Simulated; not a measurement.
# H2ClO (doublet): PBE0, B3LYP, wB97M-V over a scan of the distance Cl1–H2 along a hydrogen transfer, cc-pVDZ

Aim: run H2ClO (doublet) with these functionals over a scan of the distance Cl1–H2 along a hydrogen transfer, and hold them against the top wave-function level at the same points.

Computed with an electronic-structure code, Gaussian basis. Level: cc-pVDZ, all electrons in the functionals.

To be run: PBE0, B3LYP, wB97M-V, at 1.189 Å; 1.279 Å; 1.318 Å; 1.358 Å; 1.398 Å; 1.437 Å; 1.477 Å; 1.516 Å; 1.556 Å.

10 further runs of the same task are left out: 2 for a mislabelled method, 2 for a known fault of the program, 4 that didn't finish, 2 set aside as unsound or not needed.

**1. The geometry**

The geometry derives from fragments relaxed apart (PBE0/def2-TZVP) and kept rigid, so it is no stationary point. A hydrogen atom is moved between rigid fragments.

4 atoms, charge 0, spin multiplicity 2.

Atoms are counted from 1 here; the program's logs count them from 0.

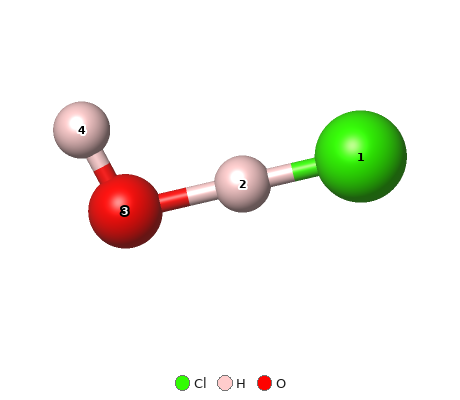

The structure; chlorine green, hydrogen pink, oxygen red; atoms are numbered from 1 in the order of the file.

Coordinates:

```xyz
4
charge 0, multiplicity 2
Cl   -0.8387    0.0177    0.0000
H     0.4401    0.0177    0.0000
O     1.7073    0.0177    0.0000
H     1.9592   -0.9222    0.0000
```

No dispersion term is added; wB97M-V holds VV10 nonlocal correlation. B3LYP takes the VWN-RPA correlation.

The geometry shown and the zero of energy belong to the point 1.279 Å. The yardstick, UCCSDT(Q), and other wave-function levels (R restricted, U unrestricted, valence and pair active spaces) come from earlier runs.

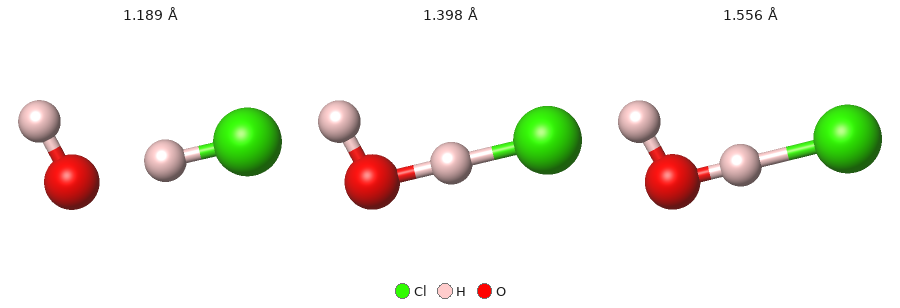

Three points of the scan; sticks are drawn by distance.

**2. PBE0, 1.189 Å**

Contents of in.yaml:

```yaml
crystal:
  periodic: [false, false, false]
  atoms:
    - {symbol: Cl, position_ang: [-0.837001, 0.017719, 0.000000]}
    - {symbol: H, position_ang: [0.351999, 0.017719, 0.000000]}
    - {symbol: O, position_ang: [1.708999, 0.017719, 0.000000]}
    - {symbol: H, position_ang: [1.960858, -0.922231, 0.000000]}
basis:
  gaussian: {orbitals: cc-pVDZ}
magnetization: {spin_polarized: true, initial_magnetization: 1}
hamiltonian: {xc: {name: PBE0}}
output: {forces: true, orbitals: {seedname: orbitals}}
```

Run with:

```console
dft run in.yaml --threads 1 --pin off --events-out ev --progress --plain --max-ram 2393MiB
```

What it wrote, shortened:

```text
Functional definition: PBE0
  name "PBE0"
  cite "Adamo & Barone, J. Chem. Phys. 110, 6158 (1999) doi:10.1063/1.478522"
  cite "Perdew, Burke & Ernzerhof, Phys. Rev. Lett. 77, 3865 (1996) doi:10.1103/PhysRevLett.77.3865"
  parent pbe
[...]
410 factors; integrals over basis functions are off by at most 1.5e-3 eV
[...]
mean field -14593.21452223 eV, -536.2907420560 hartree, gradient 6.1e-8 eV, S^2 0.753924; 2 other end points of the search recorded, 0 dependent functions left out
[...]
reference -14593.21453609 eV, -536.2907425652 hartree; 14, 13 occupied and 28, 29 virtual orbitals, 410 factors
Total energy: -14593.21453609 eV, -536.2907425652 hartree
Atom 0 at    -0.837001     0.017719     0.000000 Å, force    -6.700097    -0.225891    -0.000000 eV/Å
Atom 1 at     0.351999     0.017719     0.000000 Å, force     5.338567     0.457414     0.000000 eV/Å
Atom 2 at     1.708999     0.017719     0.000000 Å, force     1.241151     0.036721     0.000000 eV/Å
Atom 3 at     1.960858    -0.922231     0.000000 Å, force     0.120380    -0.268244     0.000000 eV/Å
Dipole moment:     0.366004    -0.324900    -0.000000 e Å
```

Wall time 3.8 s (1 thread of Arm Neoverse V2, shared host).

From the report: ⟨S²⟩ of the determinant 0.754 (pure doublet: 0.75).

**3. PBE0, 1.279 Å**

Contents of in.yaml:

```yaml
crystal:
  periodic: [false, false, false]
  atoms:
    - {symbol: Cl, position_ang: [-0.838694, 0.017719, 0.000000]}
    - {symbol: H, position_ang: [0.440106, 0.017719, 0.000000]}
    - {symbol: O, position_ang: [1.707306, 0.017719, 0.000000]}
    - {symbol: H, position_ang: [1.959165, -0.922231, 0.000000]}
basis:
  gaussian: {orbitals: cc-pVDZ}
magnetization: {spin_polarized: true, initial_magnetization: 1}
hamiltonian: {xc: {name: PBE0}}
output: {forces: true, orbitals: {seedname: orbitals}}
```

Launched as before.

What it wrote:

```text
Functional definition: PBE0
  name "PBE0"
  cite "Adamo & Barone, J. Chem. Phys. 110, 6158 (1999) doi:10.1063/1.478522"
  cite "Perdew, Burke & Ernzerhof, Phys. Rev. Lett. 77, 3865 (1996) doi:10.1103/PhysRevLett.77.3865"
  parent pbe
  parameter a = 0.25
  parameter kappa = 0.804
  parameter beta = 0.06672455060314922
  exchange = (1 - a)*pbe_x(kappa = kappa, mu = beta*pi^2/3) + a*exact_x
  correlation = pbe_c(beta = beta)
412 factors; integrals over basis functions are off by at most 1.4e-3 eV
mean field evaluation 1: about -14585.8362 eV, gradient 3.9e1 eV
mean field evaluation 2: about -14563.3361 eV, gradient 8.2e1 eV
mean field evaluation 4: about -14593.1051 eV, gradient 6.5e0 eV
mean field evaluation 8: about -14593.3530 eV, gradient 3.9e-1 eV
mean field evaluation 16: about -14593.3539 eV, gradient 3.5e-4 eV
mean field evaluation 32: about -14593.5515 eV, gradient 7.5e-2 eV
mean field -14593.55167924 eV, -536.3031323474 hartree, gradient 8.2e-7 eV, S^2 0.755765; 2 other end points of the search recorded, 0 dependent functions left out
the calculation of the forces begins
reference -14593.55169308 eV, -536.3031328560 hartree; 14, 13 occupied and 28, 29 virtual orbitals, 412 factors
Total energy: -14593.55169308 eV, -536.3031328560 hartree
Atom 0 at    -0.838694     0.017719     0.000000 Å, force    -3.509628    -0.240569     0.000000 eV/Å
Atom 1 at     0.440106     0.017719     0.000000 Å, force     2.562967     0.482191    -0.000000 eV/Å
Atom 2 at     1.707306     0.017719     0.000000 Å, force     0.889543    -0.022676    -0.000000 eV/Å
Atom 3 at     1.959165    -0.922231     0.000000 Å, force     0.057118    -0.218946     0.000000 eV/Å
Dipole moment:     0.345514    -0.323952     0.000000 e Å
```

Run time: 3.4 s. Hardware: 1 thread of Arm Neoverse V2, shared host.

From the report: ⟨S²⟩ of the determinant 0.756 (pure doublet: 0.75).

**4. PBE0, 1.318 Å**

Contents of in.yaml:

```yaml
crystal:
  periodic: [false, false, false]
  atoms:
    - {symbol: Cl, position_ang: [-0.839432, 0.017719, 0.000000]}
    - {symbol: H, position_ang: [0.478568, 0.017719, 0.000000]}
    - {symbol: O, position_ang: [1.706568, 0.017719, 0.000000]}
    - {symbol: H, position_ang: [1.958426, -0.922231, 0.000000]}
basis:
  gaussian: {orbitals: cc-pVDZ}
magnetization: {spin_polarized: true, initial_magnetization: 1}
hamiltonian: {xc: {name: PBE0}}
output: {orbitals: {seedname: orbitals}}
```

Same command.

What it wrote, shortened:

```text
Functional definition: PBE0
  name "PBE0"
  cite "Adamo & Barone, J. Chem. Phys. 110, 6158 (1999) doi:10.1063/1.478522"
  cite "Perdew, Burke & Ernzerhof, Phys. Rev. Lett. 77, 3865 (1996) doi:10.1103/PhysRevLett.77.3865"
  parent pbe
[...]
414 factors; integrals over basis functions are off by at most 1.4e-3 eV
[...]
mean field -14593.63997529 eV, -536.3063771674 hartree, gradient 4.1e-6 eV, S^2 0.756635; 4 other end points of the search recorded, 0 dependent functions left out
reference -14593.63998913 eV, -536.3063776761 hartree; 14, 13 occupied and 28, 29 virtual orbitals, 414 factors
Total energy: -14593.63998913 eV, -536.3063776761 hartree
```

Wall time 3.3 s (1 thread of Arm Neoverse V2, shared host).

From the report: ⟨S²⟩ of the determinant 0.757 (pure doublet: 0.75).

From 1.279 Å: -2.0 kcal/mol.

**5. PBE0, 1.358 Å**

Contents of in.yaml:

```yaml
crystal:
  periodic: [false, false, false]
  atoms:
    - {symbol: Cl, position_ang: [-0.840187, 0.017719, 0.000000]}
    - {symbol: H, position_ang: [0.517813, 0.017719, 0.000000]}
    - {symbol: O, position_ang: [1.705813, 0.017719, 0.000000]}
    - {symbol: H, position_ang: [1.957672, -0.922231, 0.000000]}
basis:
  gaussian: {orbitals: cc-pVDZ}
magnetization: {spin_polarized: true, initial_magnetization: 1}
hamiltonian: {xc: {name: PBE0}}
output: {forces: true, orbitals: {seedname: orbitals}}
```

Same command.

What it wrote:

```text
Functional definition: PBE0
  name "PBE0"
  cite "Adamo & Barone, J. Chem. Phys. 110, 6158 (1999) doi:10.1063/1.478522"
  cite "Perdew, Burke & Ernzerhof, Phys. Rev. Lett. 77, 3865 (1996) doi:10.1103/PhysRevLett.77.3865"
  parent pbe
  parameter a = 0.25
  parameter kappa = 0.804
  parameter beta = 0.06672455060314922
  exchange = (1 - a)*pbe_x(kappa = kappa, mu = beta*pi^2/3) + a*exact_x
  correlation = pbe_c(beta = beta)
411 factors; integrals over basis functions are off by at most 1.6e-3 eV
mean field evaluation 1: about -14586.9146 eV, gradient 3.7e1 eV
mean field evaluation 2: about -14566.6340 eV, gradient 7.8e1 eV
mean field evaluation 4: about -14593.2743 eV, gradient 5.4e0 eV
mean field evaluation 8: about -14593.4634 eV, gradient 2.3e-1 eV
mean field evaluation 16: about -14593.4637 eV, gradient 2.8e-4 eV
mean field evaluation 32: about -14593.7127 eV, gradient 4.6e-2 eV
mean field -14593.71276129 eV, -536.3090520036 hartree, gradient 5.1e-7 eV, S^2 0.757354; 5 other end points of the search recorded, 0 dependent functions left out
the calculation of the forces begins
reference -14593.71277514 eV, -536.3090525126 hartree; 14, 13 occupied and 28, 29 virtual orbitals, 411 factors
Total energy: -14593.71277514 eV, -536.3090525126 hartree
Atom 0 at    -0.840187     0.017719     0.000000 Å, force    -2.167074    -0.245764    -0.000000 eV/Å
Atom 1 at     0.517813     0.017719     0.000000 Å, force     1.681729     0.485959    -0.000000 eV/Å
Atom 2 at     1.705813     0.017719     0.000000 Å, force     0.497408    -0.093054     0.000000 eV/Å
Atom 3 at     1.957672    -0.922231     0.000000 Å, force    -0.012063    -0.147141    -0.000000 eV/Å
Dipole moment:     0.299679    -0.322683    -0.000000 e Å
```

It took 3.4 s on 1 thread of Arm Neoverse V2, shared host.

From the report: ⟨S²⟩ of the determinant 0.757 (pure doublet: 0.75).

From 1.279 Å: -3.7 kcal/mol.

**6. PBE0, 1.398 Å**

Contents of in.yaml:

```yaml
crystal:
  periodic: [false, false, false]
  atoms:
    - {symbol: Cl, position_ang: [-0.840941, 0.017719, 0.000000]}
    - {symbol: H, position_ang: [0.557059, 0.017719, 0.000000]}
    - {symbol: O, position_ang: [1.705059, 0.017719, 0.000000]}
    - {symbol: H, position_ang: [1.956918, -0.922231, 0.000000]}
basis:
  gaussian: {orbitals: cc-pVDZ}
magnetization: {spin_polarized: true, initial_magnetization: 1}
hamiltonian: {xc: {name: PBE0}}
output: {forces: true, orbitals: {seedname: orbitals}}
```

Same command.

What it wrote:

```text
Functional definition: PBE0
  name "PBE0"
  cite "Adamo & Barone, J. Chem. Phys. 110, 6158 (1999) doi:10.1063/1.478522"
  cite "Perdew, Burke & Ernzerhof, Phys. Rev. Lett. 77, 3865 (1996) doi:10.1103/PhysRevLett.77.3865"
  parent pbe
  parameter a = 0.25
  parameter kappa = 0.804
  parameter beta = 0.06672455060314922
  exchange = (1 - a)*pbe_x(kappa = kappa, mu = beta*pi^2/3) + a*exact_x
  correlation = pbe_c(beta = beta)
411 factors; integrals over basis functions are off by at most 1.6e-3 eV
mean field evaluation 1: about -14587.4349 eV, gradient 3.7e1 eV
mean field evaluation 2: about -14568.2310 eV, gradient 7.6e1 eV
mean field evaluation 4: about -14593.2639 eV, gradient 6.5e0 eV
mean field evaluation 8: about -14593.5136 eV, gradient 5.0e-1 eV
mean field evaluation 16: about -14593.5150 eV, gradient 4.0e-4 eV
mean field evaluation 32: about -14593.7766 eV, gradient 4.1e-2 eV
mean field -14593.77659083 eV, -536.3113976958 hartree, gradient 5.4e-6 eV, S^2 0.757730; 5 other end points of the search recorded, 0 dependent functions left out
the calculation of the forces begins
reference -14593.77660470 eV, -536.3113982055 hartree; 14, 13 occupied and 28, 29 virtual orbitals, 411 factors
Total energy: -14593.77660470 eV, -536.3113982055 hartree
Atom 0 at    -0.840941     0.017719     0.000000 Å, force    -1.844868    -0.244194    -0.000000 eV/Å
Atom 1 at     0.557059     0.017719     0.000000 Å, force     1.524900     0.481454     0.000000 eV/Å
Atom 2 at     1.705059     0.017719     0.000000 Å, force     0.366644    -0.137460    -0.000000 eV/Å
Atom 3 at     1.956918    -0.922231     0.000000 Å, force    -0.046675    -0.099800     0.000000 eV/Å
Dipole moment:     0.266938    -0.321985    -0.000000 e Å
```

It took 3.3 s on 1 thread of Arm Neoverse V2, shared host.

From the report: ⟨S²⟩ of the determinant 0.758 (pure doublet: 0.75).

From 1.279 Å: -5.2 kcal/mol.

**7. PBE0, 1.437 Å**

Contents of in.yaml:

```yaml
crystal:
  periodic: [false, false, false]
  atoms:
    - {symbol: Cl, position_ang: [-0.841676, 0.017719, 0.000000]}
    - {symbol: H, position_ang: [0.595324, 0.017719, 0.000000]}
    - {symbol: O, position_ang: [1.704324, 0.017719, 0.000000]}
    - {symbol: H, position_ang: [1.956183, -0.922231, 0.000000]}
basis:
  gaussian: {orbitals: cc-pVDZ}
magnetization: {spin_polarized: true, initial_magnetization: 1}
hamiltonian: {xc: {name: PBE0}}
output: {orbitals: {seedname: orbitals}}
```

The command is unchanged.

What it wrote, shortened:

```text
Functional definition: PBE0
  name "PBE0"
  cite "Adamo & Barone, J. Chem. Phys. 110, 6158 (1999) doi:10.1063/1.478522"
  cite "Perdew, Burke & Ernzerhof, Phys. Rev. Lett. 77, 3865 (1996) doi:10.1103/PhysRevLett.77.3865"
  parent pbe
[...]
411 factors; integrals over basis functions are off by at most 1.6e-3 eV
[...]
mean field -14593.83364843 eV, -536.3134945240 hartree, gradient 1.0e-5 eV, S^2 0.757666; 6 other end points of the search recorded, 0 dependent functions left out
reference -14593.83366232 eV, -536.3134950346 hartree; 14, 13 occupied and 28, 29 virtual orbitals, 411 factors
Total energy: -14593.83366232 eV, -536.3134950346 hartree
```

Run time: 3.2 s. Hardware: 1 thread of Arm Neoverse V2, shared host.

From the report: ⟨S²⟩ of the determinant 0.758 (pure doublet: 0.75).

From 1.279 Å: -6.5 kcal/mol.

**8. PBE0, 1.477 Å**

Contents of in.yaml:

```yaml
crystal:
  periodic: [false, false, false]
  atoms:
    - {symbol: Cl, position_ang: [-0.842430, 0.017719, 0.000000]}
    - {symbol: H, position_ang: [0.634570, 0.017719, 0.000000]}
    - {symbol: O, position_ang: [1.703570, 0.017719, 0.000000]}
    - {symbol: H, position_ang: [1.955429, -0.922231, 0.000000]}
basis:
  gaussian: {orbitals: cc-pVDZ}
magnetization: {spin_polarized: true, initial_magnetization: 1}
hamiltonian: {xc: {name: PBE0}}
output: {forces: true, orbitals: {seedname: orbitals}}
```

Same command.

What it wrote:

```text
Functional definition: PBE0
  name "PBE0"
  cite "Adamo & Barone, J. Chem. Phys. 110, 6158 (1999) doi:10.1063/1.478522"
  cite "Perdew, Burke & Ernzerhof, Phys. Rev. Lett. 77, 3865 (1996) doi:10.1103/PhysRevLett.77.3865"
  parent pbe
  parameter a = 0.25
  parameter kappa = 0.804
  parameter beta = 0.06672455060314922
  exchange = (1 - a)*pbe_x(kappa = kappa, mu = beta*pi^2/3) + a*exact_x
  correlation = pbe_c(beta = beta)
411 factors; integrals over basis functions are off by at most 1.6e-3 eV
mean field evaluation 1: about -14588.3468 eV, gradient 3.6e1 eV
mean field evaluation 2: about -14570.9847 eV, gradient 7.2e1 eV
mean field evaluation 4: about -14592.8926 eV, gradient 1.2e1 eV
mean field evaluation 8: about -14593.6275 eV, gradient 1.1e0 eV
mean field evaluation 16: about -14593.6338 eV, gradient 8.1e-4 eV
mean field evaluation 32: about -14593.8849 eV, gradient 2.9e-2 eV
mean field -14593.88494126 eV, -536.3153795009 hartree, gradient 3.2e-6 eV, S^2 0.757176; 6 other end points of the search recorded, 0 dependent functions left out
the calculation of the forces begins
reference -14593.88495519 eV, -536.3153800128 hartree; 14, 13 occupied and 28, 29 virtual orbitals, 411 factors
Total energy: -14593.88495519 eV, -536.3153800128 hartree
Atom 0 at    -0.842430     0.017719     0.000000 Å, force    -1.620114    -0.232166     0.000000 eV/Å
Atom 1 at     0.634570     0.017719     0.000000 Å, force     1.138797     0.468374    -0.000000 eV/Å
Atom 2 at     1.703570     0.017719     0.000000 Å, force     0.580834    -0.248674     0.000000 eV/Å
Atom 3 at     1.955429    -0.922231     0.000000 Å, force    -0.099517     0.012466     0.000000 eV/Å
Dipole moment:     0.190104    -0.320798    -0.000000 e Å
```

Run time: 3.4 s. Hardware: 1 thread of Arm Neoverse V2, shared host.

From the report: ⟨S²⟩ of the determinant 0.757 (pure doublet: 0.75).

From 1.279 Å: -7.7 kcal/mol.

**9. PBE0, 1.516 Å**

Contents of in.yaml:

```yaml
crystal:
  periodic: [false, false, false]
  atoms:
    - {symbol: Cl, position_ang: [-0.843165, 0.017719, 0.000000]}
    - {symbol: H, position_ang: [0.672835, 0.017719, 0.000000]}
    - {symbol: O, position_ang: [1.702835, 0.017719, 0.000000]}
    - {symbol: H, position_ang: [1.954694, -0.922231, 0.000000]}
basis:
  gaussian: {orbitals: cc-pVDZ}
magnetization: {spin_polarized: true, initial_magnetization: 1}
hamiltonian: {xc: {name: PBE0}}
output: {orbitals: {seedname: orbitals}}
```

Launched as before.

What it wrote, shortened:

```text
Functional definition: PBE0
  name "PBE0"
  cite "Adamo & Barone, J. Chem. Phys. 110, 6158 (1999) doi:10.1063/1.478522"
  cite "Perdew, Burke & Ernzerhof, Phys. Rev. Lett. 77, 3865 (1996) doi:10.1103/PhysRevLett.77.3865"
  parent pbe
[...]
410 factors; integrals over basis functions are off by at most 1.5e-3 eV
[...]
mean field -14593.92054910 eV, -536.3166880648 hartree, gradient 8.3e-6 eV, S^2 0.756408; 5 other end points of the search recorded, 0 dependent functions left out
reference -14593.92056307 eV, -536.3166885780 hartree; 14, 13 occupied and 28, 29 virtual orbitals, 410 factors
Total energy: -14593.92056307 eV, -536.3166885780 hartree
```

It took 3.2 s on 1 thread of Arm Neoverse V2, shared host.

From the report: ⟨S²⟩ of the determinant 0.756 (pure doublet: 0.75).

From 1.279 Å: -8.5 kcal/mol.

The fields below are evaluated on a grid from the run's orbitals.

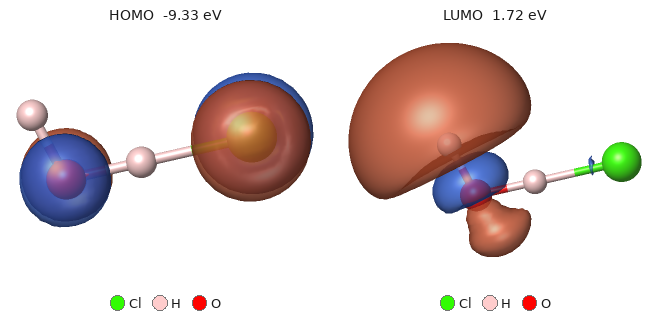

PBE0/cc-pVDZ orbitals (alpha spin) near the gap, drawn at the value that encloses 70 % of each; the two colours are the two signs.

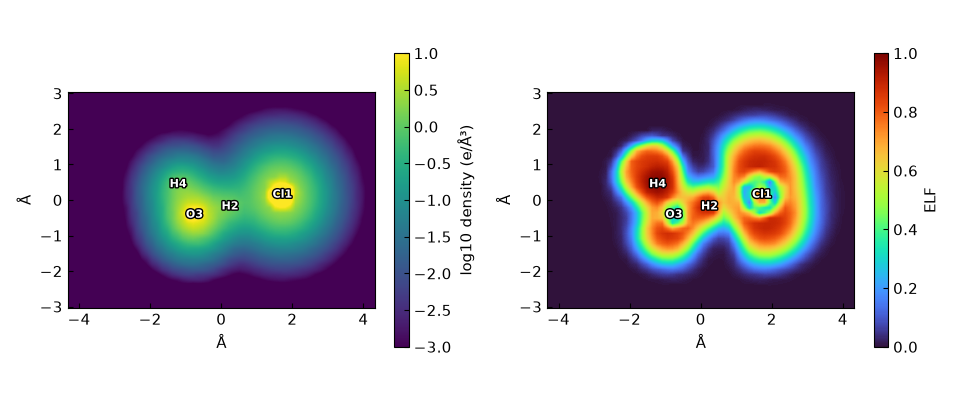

Density (left) and ELF (right) in a plane through or near 4 of the atoms.

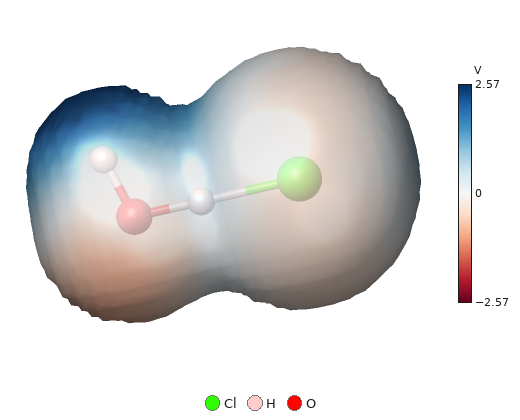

The potential that a unit positive charge feels on the 0.002 e/bohr³ surface, from -0.93 V near O3 to 2.57 V near H4.

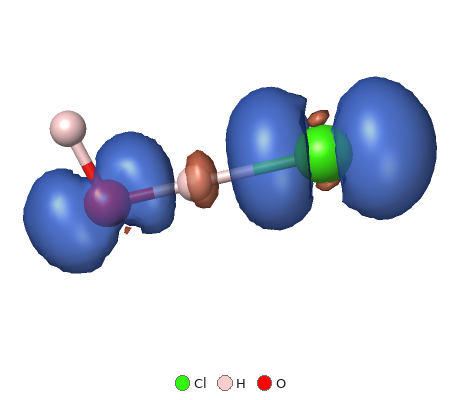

Spin density at ±0.05 e/Å³ (alpha excess blue, beta excess red).

**10. PBE0, 1.556 Å**

Contents of in.yaml:

```yaml
crystal:
  periodic: [false, false, false]
  atoms:
    - {symbol: Cl, position_ang: [-0.843919, 0.017719, 0.000000]}
    - {symbol: H, position_ang: [0.712081, 0.017719, 0.000000]}
    - {symbol: O, position_ang: [1.702081, 0.017719, 0.000000]}
    - {symbol: H, position_ang: [1.953940, -0.922231, 0.000000]}
basis:
  gaussian: {orbitals: cc-pVDZ}
magnetization: {spin_polarized: true, initial_magnetization: 1}
hamiltonian: {xc: {name: PBE0}}
output: {orbitals: {seedname: orbitals}}
```

Launched as before.

What it wrote, shortened:

```text
Functional definition: PBE0
  name "PBE0"
  cite "Adamo & Barone, J. Chem. Phys. 110, 6158 (1999) doi:10.1063/1.478522"
  cite "Perdew, Burke & Ernzerhof, Phys. Rev. Lett. 77, 3865 (1996) doi:10.1103/PhysRevLett.77.3865"
  parent pbe
[...]
410 factors; integrals over basis functions are off by at most 1.4e-3 eV
[...]
mean field -14593.92897427 eV, -536.3169976840 hartree, gradient 3.4e-6 eV, S^2 0.755502; 5 other end points of the search recorded, 0 dependent functions left out
reference -14593.92898827 eV, -536.3169981987 hartree; 14, 13 occupied and 28, 29 virtual orbitals, 410 factors
Total energy: -14593.92898827 eV, -536.3169981987 hartree
```

It took 3.4 s on 1 thread of Arm Neoverse V2, shared host.

From the report: ⟨S²⟩ of the determinant 0.756 (pure doublet: 0.75).

From 1.279 Å: -8.7 kcal/mol.

**11. B3LYP, 1.189 Å**

Contents of in.yaml:

```yaml
crystal:
  periodic: [false, false, false]
  atoms:
    - {symbol: Cl, position_ang: [-0.837001, 0.017719, 0.000000]}
    - {symbol: H, position_ang: [0.351999, 0.017719, 0.000000]}
    - {symbol: O, position_ang: [1.708999, 0.017719, 0.000000]}
    - {symbol: H, position_ang: [1.960858, -0.922231, 0.000000]}
basis:
  gaussian: {orbitals: cc-pVDZ}
magnetization: {spin_polarized: true, initial_magnetization: 1}
hamiltonian: {xc: {name: B3LYP}}
```

Launched as before.

What it wrote, shortened:

```text
Functional definition: B3LYP
  name "B3LYP"
  cite "Stephens, Devlin, Chabalowski & Frisch, J. Phys. Chem. 98, 11623 (1994) doi:10.1021/j100096a001"
  cite "Becke, Phys. Rev. A 38, 3098 (1988) doi:10.1103/PhysRevA.38.3098"
  cite "Lee, Yang & Parr, Phys. Rev. B 37, 785 (1988) doi:10.1103/PhysRevB.37.785"
  cite "Vosko, Wilk & Nusair, Can. J. Phys. 58, 1200 (1980) doi:10.1139/p80-159"
[...]
410 factors; integrals over basis functions are off by at most 1.5e-3 eV
[...]
mean field -14599.94653939 eV, -536.5381391235 hartree, gradient 2.8e-6 eV, S^2 0.753417; 2 other end points of the search recorded, 0 dependent functions left out
reference -14599.94668836 eV, -536.5381445979 hartree; 14, 13 occupied and 28, 29 virtual orbitals, 410 factors
Total energy: -14599.94668836 eV, -536.5381445979 hartree
```

It took 3.2 s on 1 thread of Arm Neoverse V2, shared host.

From the report: ⟨S²⟩ of the determinant 0.753 (pure doublet: 0.75).

**12. B3LYP, 1.279 Å**

Contents of in.yaml:

```yaml
crystal:
  periodic: [false, false, false]
  atoms:
    - {symbol: Cl, position_ang: [-0.838694, 0.017719, 0.000000]}
    - {symbol: H, position_ang: [0.440106, 0.017719, 0.000000]}
    - {symbol: O, position_ang: [1.707306, 0.017719, 0.000000]}
    - {symbol: H, position_ang: [1.959165, -0.922231, 0.000000]}
basis:
  gaussian: {orbitals: cc-pVDZ}
magnetization: {spin_polarized: true, initial_magnetization: 1}
hamiltonian: {xc: {name: B3LYP}}
```

Same command.

What it wrote, shortened:

```text
Functional definition: B3LYP
  name "B3LYP"
  cite "Stephens, Devlin, Chabalowski & Frisch, J. Phys. Chem. 98, 11623 (1994) doi:10.1021/j100096a001"
  cite "Becke, Phys. Rev. A 38, 3098 (1988) doi:10.1103/PhysRevA.38.3098"
  cite "Lee, Yang & Parr, Phys. Rev. B 37, 785 (1988) doi:10.1103/PhysRevB.37.785"
  cite "Vosko, Wilk & Nusair, Can. J. Phys. 58, 1200 (1980) doi:10.1139/p80-159"
[...]
412 factors; integrals over basis functions are off by at most 1.4e-3 eV
[...]
mean field -14600.29817236 eV, -536.5510613967 hartree, gradient 4.2e-6 eV, S^2 0.754823; 4 other end points of the search recorded, 0 dependent functions left out
reference -14600.29832117 eV, -536.5510668655 hartree; 14, 13 occupied and 28, 29 virtual orbitals, 412 factors
Total energy: -14600.29832117 eV, -536.5510668655 hartree
```

Wall time 3.2 s (1 thread of Arm Neoverse V2, shared host).

From the report: ⟨S²⟩ of the determinant 0.755 (pure doublet: 0.75).

(Continued in part 2 of 3.)
